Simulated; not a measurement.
# C2H7BO: single points with varied inputs, part 2 of 2

Gaussian basis; the settings change from run to run. Earlier steps stand in the parts before.

## Step 7: CCSD/6-31G

Options: atoms shaken by 0.03 Å, finite nuclei, correlated electrons set to all.

Input file in.yaml:

```yaml
crystal:
  periodic: [false, false, false]
  atoms:
    - {symbol: B, position_ang: [-0.393441, 1.789075, 0.643490]}
    - {symbol: O, position_ang: [-0.804449, 0.756152, -0.026216]}
    - {symbol: C, position_ang: [-0.206512, -0.555376, 0.331009]}
    - {symbol: C, position_ang: [0.534340, -1.085232, -0.868805]}
    - {symbol: H, position_ang: [-0.864982, 2.836962, 0.277585]}
    - {symbol: H, position_ang: [0.395398, 1.728165, 1.528625]}
    - {symbol: H, position_ang: [0.346549, -0.509689, 1.215658]}
    - {symbol: H, position_ang: [-1.086482, -1.226990, 0.485664]}
    - {symbol: H, position_ang: [-0.065150, -1.188322, -1.833010]}
    - {symbol: H, position_ang: [1.425533, -0.479547, -1.084439]}
    - {symbol: H, position_ang: [0.884005, -2.119532, -0.636842]}
basis:
  gaussian: {orbitals: 6-31G, nuclear_model: gaussian}
hamiltonian: {xc: {name: HF}}
correlation: {method: ccsd, electrons: all}
```

Started as:

```bash
$ dft run in.yaml --threads 4 --pin off --events-out ev --progress --plain --max-ram 10444MiB
```

What it wrote (excerpt; [...] marks lines left out):

```text
Functional definition: HF
  name "HF"
  cite "Fock, Z. Phys. 61, 126 (1930) doi:10.1007/BF01340294"
  parent pbe
[...]
679 factors; integrals over basis functions are off by at most 2.3e-4 eV
[...]
mean field -4878.71038260 eV, -179.2892996517 hartree, gradient 8.1e-6 eV, S^2 0.000000; 0 other end points of the search recorded, 0 dependent functions left out
reference -4878.71038260 eV, -179.2892996517 hartree; 16, 16 occupied and 34, 34 virtual orbitals, 679 factors
second order -9.98178106 eV of doubles, -0.00000000 eV of singles
cycle   1  -10.52017924 eV  change   -5.4e-1 eV  update   9.4e-2
[...]
cycle   8  -11.04825668 eV  change    2.6e-5 eV  update   3.8e-5
Total energy: -4889.75863928 eV, -179.6953155960 hartree
```

Wall time 0.45 s (4 threads of Arm Neoverse V1, shared host).

T1 0.012.

## Step 8: CCSD/def2-TZVP

Input file in.yaml:

```yaml
crystal:
  periodic: [false, false, false]
  atoms:
    - {symbol: B, position_ang: [-0.401889, 1.809012, 0.647507]}
    - {symbol: O, position_ang: [-0.780789, 0.708636, -0.013833]}
    - {symbol: C, position_ang: [-0.253918, -0.576814, 0.286856]}
    - {symbol: C, position_ang: [0.532735, -1.105213, -0.886893]}
    - {symbol: H, position_ang: [-0.897307, 2.844656, 0.309147]}
    - {symbol: H, position_ang: [0.403609, 1.733130, 1.539251]}
    - {symbol: H, position_ang: [0.369558, -0.516037, 1.185583]}
    - {symbol: H, position_ang: [-1.105122, -1.228214, 0.503860]}
    - {symbol: H, position_ang: [-0.088227, -1.135529, -1.784112]}
    - {symbol: H, position_ang: [1.400164, -0.473250, -1.089526]}
    - {symbol: H, position_ang: [0.886485, -2.117379, -0.677337]}
basis:
  gaussian: {orbitals: def2-TZVP}
hamiltonian: {xc: {name: HF}}
correlation: {method: ccsd}
```

Launched as before.

What it wrote (excerpt; [...] marks lines left out):

```text
Functional definition: HF
  name "HF"
  cite "Fock, Z. Phys. 61, 126 (1930) doi:10.1007/BF01340294"
  parent pbe
[...]
1150 factors; integrals over basis functions are off by at most 1.1e-3 eV
[...]
mean field -4883.31032866 eV, -179.4583445516 hartree, gradient 1.5e-6 eV, S^2 0.000000; 0 other end points of the search recorded, 0 dependent functions left out
4 core orbitals not correlated: weight in the atoms' cores, before any rotation towards them, 1.000 or more for the frozen orbitals, at most 0.000 for the correlated occupied ones
reference -4883.31032866 eV, -179.4583445516 hartree; 12, 12 occupied and 150, 150 virtual orbitals, 1150 factors
second order -18.32525047 eV of doubles, -0.00000000 eV of singles
cycle   1  -18.90084783 eV  change   -5.8e-1 eV  update   9.5e-2
[...]
cycle   9  -19.48530158 eV  change   -4.0e-6 eV  update   1.5e-5
Total energy: -4902.79563024 eV, -180.1744161770 hartree
```

It took 8.5 s on 4 threads of Arm Neoverse V1, shared host; peak memory 1.5 GiB.

T1 0.013.

## Step 9: PBE0-DH/6-31G*

Set apart from the defaults: charge -1, multiplicity 2.

Changes to in.yaml since step 8:

```diff
@@ -15,4 +15,6 @@
 basis:
-  gaussian: {orbitals: def2-TZVP}
-hamiltonian: {xc: {name: HF}}
-correlation: {method: ccsd}
+  gaussian: {orbitals: "6-31G*"}
+total_charge: -1
+magnetization: {spin_polarized: true, initial_magnetization: 1}
+hamiltonian: {xc: {name: PBE0-DH}}
+output: {forces: true}
```

Launched as before.

What it wrote (excerpt; [...] marks lines left out):

```text
Functional definition: PBE0-DH
  name "PBE0-DH"
  cite "Brémond & Adamo, J. Chem. Phys. 135, 024106 (2011) doi:10.1063/1.3604569"
  cite "Perdew, Burke & Ernzerhof, Phys. Rev. Lett. 77, 3865 (1996) doi:10.1103/PhysRevLett.77.3865"
[...]
781 factors; integrals over basis functions are off by at most 5.5e-4 eV
[...]
mean field -4901.12043983 eV, -180.1128540650 hartree, gradient 7.8e-6 eV, S^2 0.755971; 0 other end points of the search recorded, 0 dependent functions left out
4 core orbitals not correlated: weight in the atoms' cores, before any rotation towards them, 1.000 or more for the frozen orbitals, at most 0.000 for the correlated occupied ones
reference -4901.12045333 eV, -180.1128545613 hartree; 13, 12 occupied and 57, 58 virtual orbitals, 781 factors
second order -17.55142704 eV of doubles, -0.00000000 eV of singles
[...]
Total energy: -4903.31438171 eV, -180.1934799422 hartree
[...]
Atom 1 at    -0.780789     0.708636    -0.013833 Å, force    -0.933193    -5.501249    -2.378600 eV/Å
Atom 2 at    -0.253918    -0.576814     0.286856 Å, force    -0.797101     2.339095    -0.319071 eV/Å
Atom 3 at     0.532735    -1.105213    -0.886893 Å, force     0.109825    -0.185443     0.035426 eV/Å
Atom 4 at    -0.897307     2.844656     0.309147 Å, force    -0.183105     0.388068    -0.134784 eV/Å
Atom 5 at     0.403609     1.733130     1.539251 Å, force     0.329522    -0.014840     0.369635 eV/Å
Atom 6 at     0.369558    -0.516037     1.185583 Å, force     0.067343    -0.087512     0.032156 eV/Å
Atom 7 at    -1.105122    -1.228214     0.503860 Å, force    -0.039395    -0.392151     0.092412 eV/Å
Atom 8 at    -0.088227    -1.135529    -1.784112 Å, force    -0.021721     0.037927     0.009955 eV/Å
Atom 9 at     1.400164    -0.473250    -1.089526 Å, force    -0.094551     0.094234     0.056396 eV/Å
Atom 10 at     0.886485    -2.117379    -0.677337 Å, force     0.111922    -0.190698    -0.088203 eV/Å
Dipole moment:     0.275757    -1.583268    -0.518404 e Å
```

It took 3.2 s on 4 threads of Arm Neoverse V1, shared host.

Largest force 6.066 eV/Å, ⟨S²⟩ 0.756.

## Step 10: SPW92/def2-TZVP

Options: unrestricted orbitals.

Changes to in.yaml since step 9:

```diff
@@ -15,6 +15,5 @@
 basis:
-  gaussian: {orbitals: "6-31G*"}
-total_charge: -1
-magnetization: {spin_polarized: true, initial_magnetization: 1}
-hamiltonian: {xc: {name: PBE0-DH}}
+  gaussian: {orbitals: def2-TZVP}
+magnetization: {spin_polarized: true, initial_magnetization: 0}
+hamiltonian: {xc: {name: SPW92}}
 output: {forces: true}
```

Launched as before.

What it wrote (excerpt; [...] marks lines left out):

```text
Functional definition: SPW92
  name "SPW92"
  cite "Dirac, Proc. Camb. Phil. Soc. 26, 376 (1930) doi:10.1017/S0305004100016108"
  cite "Slater, Phys. Rev. 81, 385 (1951) doi:10.1103/PhysRev.81.385"
  cite "Perdew & Wang, Phys. Rev. B 45, 13244 (1992) doi:10.1103/PhysRevB.45.13244"
[...]
988 factors; their error is unknown
[...]
mean field -4870.55515869 eV, -178.9896007011 hartree, gradient 2.0e-5 eV, S^2 0.000000; 0 other end points of the search recorded, 0 dependent functions left out
[...]
reference -4870.55520020 eV, -178.9896022266 hartree; 16, 16 occupied and 150, 150 virtual orbitals, 988 factors
Total energy: -4870.55520020 eV, -178.9896022266 hartree
Atom 0 at    -0.401889     1.809012     0.647507 Å, force    -0.087082    -0.255077    -0.159986 eV/Å
Atom 1 at    -0.780789     0.708636    -0.013833 Å, force     0.117585    -0.003932     0.094138 eV/Å
Atom 2 at    -0.253918    -0.576814     0.286856 Å, force     0.148294     0.184117    -0.568874 eV/Å
Atom 3 at     0.532735    -1.105213    -0.886893 Å, force    -0.310652     0.218238     0.444887 eV/Å
Atom 4 at    -0.897307     2.844656     0.309147 Å, force    -0.106635     0.157176    -0.087736 eV/Å
Atom 5 at     0.403609     1.733130     1.539251 Å, force     0.149044    -0.085750     0.152998 eV/Å
Atom 6 at     0.369558    -0.516037     1.185583 Å, force     0.211361     0.070061     0.305486 eV/Å
Atom 7 at    -1.105122    -1.228214     0.503860 Å, force    -0.269428    -0.193840     0.054395 eV/Å
Atom 8 at    -0.088227    -1.135529    -1.784112 Å, force    -0.186311    -0.005196    -0.250211 eV/Å
Atom 9 at     1.400164    -0.473250    -1.089526 Å, force     0.240637     0.188488    -0.043548 eV/Å
Atom 10 at     0.886485    -2.117379    -0.677337 Å, force     0.093185    -0.274285     0.058450 eV/Å
Dipole moment:     0.133435    -0.368902     0.019465 e Å
```

Run time: 1.1 s. Hardware: 4 threads of Arm Neoverse V1, shared host.

Largest force 0.616 eV/Å, dipole 1.89 D, ⟨S²⟩ 0.000.

## Step 11: All runs side by side

| level | charge | multiplicity | geometry | functions | energy (eV) | time |
| --- | --- | --- | --- | --- | --- | --- |
| B97/cc-pVTZ | 0 | 1 | shaken | 218 | -4910.196 | 2.9 s |
| B3LYP/pcseg-2 | -1 | 2 | shaken | 218 | -4913.612 | 5.5 s |
| r2SCAN50/def2-SVP | 0 | 1 | shaken | 91 | -4897.469 | 5 s |
| CAM-B3LYP/aug-cc-pVTZ | 0 | 1 | relaxed | 345 | -4911.879 | 7.5 s |
| revPBE/def2-TZVP | 0 | 1 | relaxed | 166 | -4912.930 | 1.1 s |
| CCSD/6-31G | 0 | 1 | shaken | 50 | -4889.759 | 0.45 s |
| CCSD/def2-TZVP | 0 | 1 | relaxed | 166 | -4902.796 | 8.5 s |
| PBE0-DH/6-31G* | -1 | 2 | relaxed | 74 | -4903.314 | 3.2 s |
| SPW92/def2-TZVP | 0 | 1 | relaxed | 166 | -4870.555 | 1.1 s |

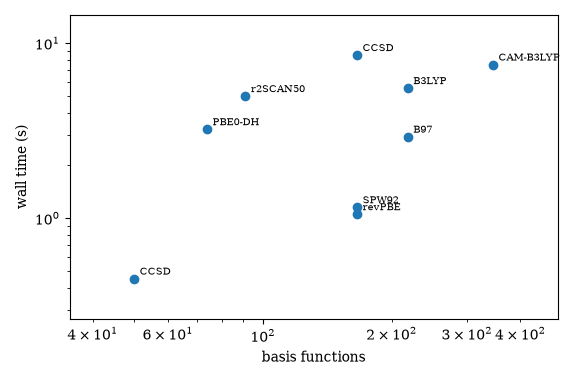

Wall time against the number of basis functions (shared host).

## Step 12: What came out

This closing draws on all 2 parts.

| quantity | value |
| --- | --- |
| runs | 9 |
| quickest | CCSD/6-31G, 0.45 s |
| slowest | CCSD/def2-TZVP, 8.5 s |
| spread of total energies, same state and geometry | 42.4 eV |
| dipole, same state and geometry | 1.78 to 1.89 D |

Run time spans a factor of 19, from CCSD/6-31G to CCSD/def2-TZVP. The jobs differ in tasks and options as well as level. The totals spread over 42 eV; they can't be compared across methods or bases. At the PBE0-D4/def2-TZVP geometry and in the same state, runs without warnings or point charges leave forces up to 0.71 eV/Å (revPBE/def2-TZVP), against 22.0 eV/Å where the atoms were moved. At that geometry and state the dipole changes by 6 % between the lowest and highest value.
